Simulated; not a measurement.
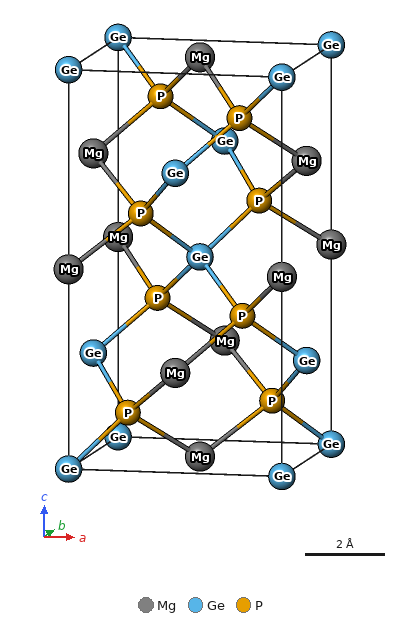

**Figure 1.** The input geometry (ball-and-stick view of the cell 2 times as large as that of the calculation, set on its symmetry axes, seen slightly off an axis). An atom can appear more than once, as a periodic image. Near neighbours in the periodic cell (some may lie outside the picture): Mg has 4 P at 2.47 Å; Ge has 4 P at 2.27 Å; P has 2 Ge at 2.27 Å and 2 Mg at 2.47 Å.

**Run report: MgGeP₂, single-point calculation**

- system: MgGeP₂ (I-42d, 8 atoms in the cell)
- method: DFT, PBE, plane waves, PAW, no spin polarisation

The structure derives from a Materials Project entry. The geometry comes from this level: r2SCAN (a point of a series of volumes). It belongs to a series of runs on one base structure; here: volume -8%. Figures and captions count atoms from 1; the log counts them from 0 in places.

### Input file
```yaml
crystal:
  lattice:
    - [-2.8016734824, 2.8016734824, 5.1691255937]
    - [2.8016734824, -2.8016734824, 5.1691255937]
    - [2.8016734824, 2.8016734824, -5.1691255937]
  atoms:
    - { symbol: Mg, position: [0.5, 0.5, 0.0] }
    - { symbol: Mg, position: [0.25, 0.75, 0.5] }
    - { symbol: Ge, position: [0.0, 0.0, 0.0] }
    - { symbol: Ge, position: [0.75, 0.25, 0.5] }
    - { symbol: P, position: [0.875, 0.9053542161, 0.5303542161] }
    - { symbol: P, position: [0.375, 0.3446457839, 0.4696457839] }
    - { symbol: P, position: [0.0946457839, 0.625, 0.9696457839] }
    - { symbol: P, position: [0.6553542161, 0.125, 0.0303542161] }
kpoints:
  mp_grid: { grid: [2, 2, 2] }
hamiltonian:
  xc: pbe
scf:
  occupations: { method: fermi_dirac, width: 0.02 }
  n_extra_bands: 6
output:
  forces: true
  stress: true
  eigenvalues: true
basis:
  ecutwfc: 260
```

Command:
```bash
dft run input.yaml --threads 2 --pin off --max-ram 3686MiB --backend cpu --events-out ev --progress --plain --runs-dir out
```

### What the program printed
```
Warning: basis.ecutwfc = 260 eV is below the records' recommended 420 eV, and the density's cutoff is lower with it unless basis.ecutrho_ratio is high enough to keep the records' density cutoff: compare with a run at a higher cutoff
scf.n_extra_bands = 6 over 34 filled bands (N_el = 68.0): the run solves 40 bands
Engine: dft, aarch64-unknown-linux-gnu
Pseudopotentials: kind: paw
Pseudopotential: Mg, paw, valence charge 10, recommended cutoff 420 eV (normal), Mg.paw
Pseudopotential: Ge, paw, valence charge 14, recommended cutoff 420 eV (normal), Ge.paw
Pseudopotential: P, paw, valence charge 5, recommended cutoff 420 eV (normal), P.paw
Functional definition: PBE
  parameter kappa = 0.804
  parameter beta = 0.06672455060314922
  exchange = pbe_x(kappa = kappa, mu = beta*pi^2/3)
  correlation = pbe_c(beta = beta)
Crystal: 8 atoms, lattice volume = 162.298 Å³
Basis set: ecut = 260 eV, 1557 PW (Γ), exchange–correlation on 72×72×72 points (8 copies of the dense FFT grid, shifted against one another)
Bands: 40, of which v1, the nominal top of the filled ones, is band 34 counted from 1 (33 counted from 0)
Symmetry: 8 space group operations
Space group: I-42d (ITA 122), of the structure as read, at distance tolerance 5.5e-5 Å
k-points: 4 of 8
Non-local potential: Mg, projectors of the file, l = 0: 3, l = 1: 2, l = 2: 1
Non-local potential: Ge, projectors of the file, l = 0: 2, l = 1: 2, l = 2: 3, l = 3: 1
Non-local potential: P, projectors of the file, l = 0: 2, l = 1: 2, l = 2: 2
PAW form: soft (Blöchl's): semilocal exchange-correlation on the pseudo side does not see the compensation charge
PAW one-centre angular grid: Mg, 110 points (default); XC on 64 Gauss nodes
PAW one-centre angular grid: Ge, 590 points (default); XC on 64 Gauss nodes
PAW one-centre angular grid: P, 110 points (default); XC on 64 Gauss nodes
Initial density: superposition of atomic densities (neutral atoms: chi_scale 0, normalization atom), corrected by the library's trained network
Initial wavefunctions: pseudopotential atomic-orbital guess
Functional: x = pbe(κ = 0.804, μ = 0.2195149727645171), c = pbe(β = 0.06672455060314922)
SCF iter   1: F=—  HF=-15459.938927 eV  |F-HF|=—  |Δ(HF+E_count)|=         —  Δρ=4.34e-3  dr2=9.12e-3  ethr=1.77e-3  ⟨swp⟩=8.0  Hψ=768  notcnv=0
preconditioner: auto → Resta (q_TF=auto, 2.360 Å⁻¹)  ε∞=4.9  [insulator: Δε(μ)=1.313 eV  Ē_g=8.357 eV  σ=0.020 eV  W_gap=1.00  n_scr=34 (ndim 8)  ℏωp=16.5 eV  f_vac=0.006  D(μ)=0.00/eV (n_scr^D=0)  ε∞_Penn≈4.9]
SCF iter   2: F=—  HF=-15459.798380 eV  |F-HF|=—  |Δ(HF+E_count)|=   1.41e-1  Δρ=4.24e-3  dr2=1.78e-2  ethr=1.34e-5  ⟨swp⟩=3.0  Hψ=397  notcnv=0  defer=6
SCF iter   3: F=—  HF=-15459.797734 eV  |F-HF|=—  |Δ(HF+E_count)|=   6.46e-4  Δρ=2.00e-3  dr2=3.48e-3  ethr=1.34e-5  ⟨swp⟩=2.0  Hψ=231  notcnv=0  defer=6
SCF iter   4: F=—  HF=-15459.796409 eV  |F-HF|=—  |Δ(HF+E_count)|=   1.33e-3  Δρ=2.39e-4  dr2=6.77e-5  ethr=5.12e-6  ⟨swp⟩=2.2  Hψ=195  notcnv=0  defer=6
SCF iter   5: F=—  HF=-15459.796373 eV  |F-HF|=—  |Δ(HF+E_count)|=   3.58e-5  Δρ=4.73e-5  dr2=3.78e-6  ethr=9.95e-8  ⟨swp⟩=2.0  Hψ=251  notcnv=0  defer=6
SCF iter   6: F=—  HF=-15459.796377 eV  |F-HF|=—  |Δ(HF+E_count)|=   3.82e-6  Δρ=1.27e-5  dr2=3.90e-7  ethr=5.56e-9  ⟨swp⟩=2.0  Hψ=281  notcnv=0  defer=6
SCF iter   7: F=-15459.796377 eV  HF=-15459.796377 eV  |F-HF|=2.27e-8  |Δ(HF+E_count)|=   4.54e-7  Δρ=3.99e-6  dr2=2.86e-8  ethr=1.47e-10  ⟨swp⟩=10.2  Hψ=691  notcnv=0
SCF 1 converged in 7 iterations: F = -15459.796377 eV  dr2 = 2.86e-8
  greatest PAW one-centre occupation: 1.003 electrons in one spin orbital (limit 2), on the Mg atom at site 1 (counted from 0), in its partial waves of l = 1
SCF converged after 7 iterations
Free energy (F): -15459.796377 eV
Harris-Foulkes:  -15459.796377 eV  (|F-HF|=2.27e-8)
Internal energy: -15459.796377 eV  (E = F + TS)
E sigma→0 (E₀):  -15459.796377 eV
Fermi energy:    7.305358 eV
--- Per-component energies (eV) ---
  E_band       = -1014.520751
  E_kinetic    = 667.913352
  E_local      = -8982.518037  (includes V_loc(G=0)·N_el)
  E_nonlocal   = 1192.113226
  E_hartree    = 3663.093303
  E_xc         = -459.355426
  E_vxc        = -452.664248  (∫ρ·V_xc dr)
  E_paw        = -6927.275622  (= ΣΔE_a)
  E_vpaw       = -765.472426  (= ΣTr[D̂ρ^β])
  E_aug_tail   = -0.074188  (compensation charges beyond the density's cutoff)
  E_ewald      = -4613.692986
  E_smearing   = -0.000000  (= −TS)
  E_closure    = -0.000000  (closes the sum)
  Σ components = -15459.796377   (vs F -15459.796377, Δ=0.00e0)
--- Forces (eV/Å), atoms counted from 1 ---
  atom   1  Mg    -0.00000000    -0.00000000     0.00000000
  atom   2  Mg     0.00000000    -0.00000000     0.00000000
  atom   3  Ge    -0.00000000     0.00000000     0.00000000
  atom   4  Ge     0.00000000     0.00000000    -0.00000000
  atom   5  P     -0.36222365     0.00000000     0.00000000
  atom   6  P      0.36222365     0.00000000     0.00000000
  atom   7  P      0.00000000     0.36222365    -0.00000000
  atom   8  P      0.00000000    -0.36222365    -0.00000000
  max |Σ_I F_I| component: 5.55e-17 eV/Å
--- Stress (GPa, compression-positive) ---
        9.442731       0.000000       0.000000
       -0.000000       9.442731      -0.000000
        0.000000       0.000000       8.102834
  P = ⅓ Tr σ = 8.9961 GPa (89.961 kbar)
--- Band table (eV) ---
  k-point 0: bands = ["-68.2232", "-68.2230", "-35.0076", "-34.9970", "-34.9627", "-34.9627", "-34.9590", "-34.9590", "-18.6904", "-18.6904", "-18.6884", "-18.6747", "-18.6606", "-18.6606", "-18.6399", "-18.6391", "-18.6384", "-18.6286", "-6.3407", "-2.9743", "-2.9743", "-2.8760", "-2.6801", "1.0236", "2.3599", "2.3599", "2.6769", "3.2143", "3.5164", "4.6446", "4.6446", "6.4310", "6.4310", "6.6472", "7.9636", "8.8481", "9.1001", "10.4393", "10.4393", "10.4944"]
  k-point 1: bands = ["-68.2229", "-68.2229", "-35.0005", "-35.0005", "-34.9596", "-34.9596", "-34.9559", "-34.9559", "-18.6736", "-18.6736", "-18.6688", "-18.6688", "-18.6644", "-18.6644", "-18.6262", "-18.6262", "-18.6222", "-18.6222", "-5.1434", "-5.1434", "-3.3232", "-3.3232", "-0.3649", "-0.3649", "2.2507", "2.2507", "3.3148", "3.3148", "4.8788", "4.8788", "5.6421", "5.6421", "6.1208", "6.1208", "8.5834", "8.5834", "10.2375", "10.2375", "10.7766", "10.7766"]
  k-point 2: bands = ["-68.2231", "-68.2229", "-35.0028", "-34.9993", "-34.9606", "-34.9594", "-34.9585", "-34.9559", "-18.6815", "-18.6794", "-18.6765", "-18.6718", "-18.6676", "-18.6505", "-18.6393", "-18.6312", "-18.6227", "-18.6220", "-5.7328", "-4.6571", "-3.2468", "-3.0817", "-1.1206", "1.0579", "2.2530", "2.5823", "3.2817", "3.6370", "3.8425", "3.8701", "5.0419", "5.3741", "5.6287", "5.9526", "9.3674", "9.4871", "10.0606", "10.7984", "10.9813", "11.2552"]
  k-point 3: bands = ["-68.2228", "-68.2228", "-34.9963", "-34.9963", "-34.9596", "-34.9596", "-34.9574", "-34.9574", "-18.6694", "-18.6694", "-18.6505", "-18.6505", "-18.6483", "-18.6483", "-18.6396", "-18.6396", "-18.6352", "-18.6352", "-5.3557", "-5.3557", "-3.0588", "-3.0588", "-0.2036", "-0.2036", "3.1547", "3.1547", "3.5487", "3.5487", "4.4923", "4.4923", "4.6880", "4.6880", "5.7935", "5.7935", "8.2005", "8.2005", "8.4934", "8.4934", "10.3674", "10.3674"]
```

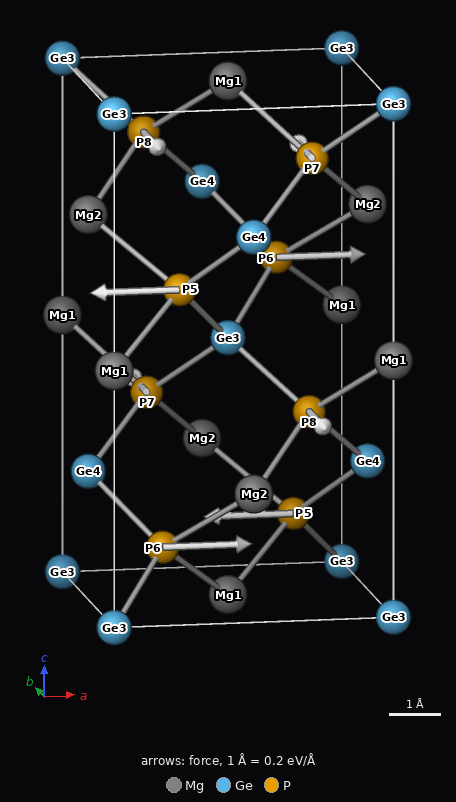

**Figure 2.** Forces on the atoms as white arrows (ball-and-stick view of the cell 2 times as large as that of the calculation, set on its symmetry axes, seen slightly off an axis; atoms are numbered from 1 in the order of the input). The largest act on all 4 P atoms (0.36 eV/Å). 

### Results in brief

| quantity | value |
| --- | --- |
| outcome | converged |
| space group (tolerance 0.01 Å) | I-42d (122) |
| electrons treated | 68 |
| free energy | −15459.7964 eV |
| Fermi energy | 7.305 eV |
| gap on the k-point mesh | 1.32 eV |
| pressure | 9.00 GPa |
| largest force (length of the vector) | 0.362 eV/Å |
| hardware | 2 threads of Arm Neoverse V1, 24 GiB of memory available, shared host |
| wall time | 0.87 s (CPU time 1.6 s) |
| peak memory | 0.32 GiB |

### Notes

The program warns: the cutoff is below the recommended one. So coarse a mesh can miss the band edges, so the true gap of this method can be much smaller, or zero. The k-point mesh is coarse for a cell of this size, so the results may not be converged.
